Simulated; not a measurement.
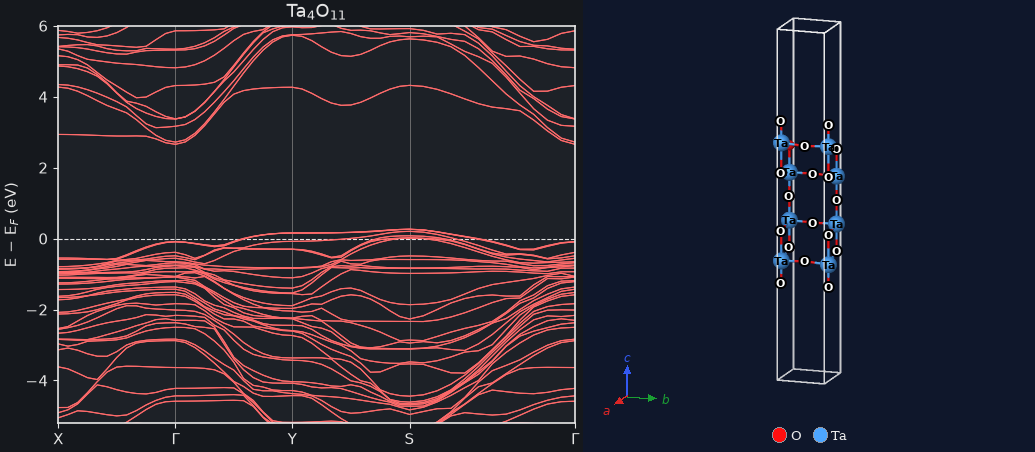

Band structure, beside the structure. Energies are counted from the Fermi level.

Calculation on a (001) slab cut from Ta2O5 (P2/m), of composition Ta4O11 (not the bulk's), ended by O planes, 15 atoms in the cell.

DFT PBEsol, spin-orbit coupling, plane waves, PAW, 7×7×1 k mesh, 420 eV cutoff.

> Metal, semiconductor or insulator?

A metal: bands cross the Fermi level along this path.

> Which levels at Γ lie nearest to the Fermi level?

At Γ the nearest levels lie 0.09 eV below and 2.66 eV above the Fermi level.

Time and hardware: the PBEsol single point with spin-orbit coupling behind this took 16 min of wall time on 4 threads of Arm Neoverse V2. Shared host; development build.
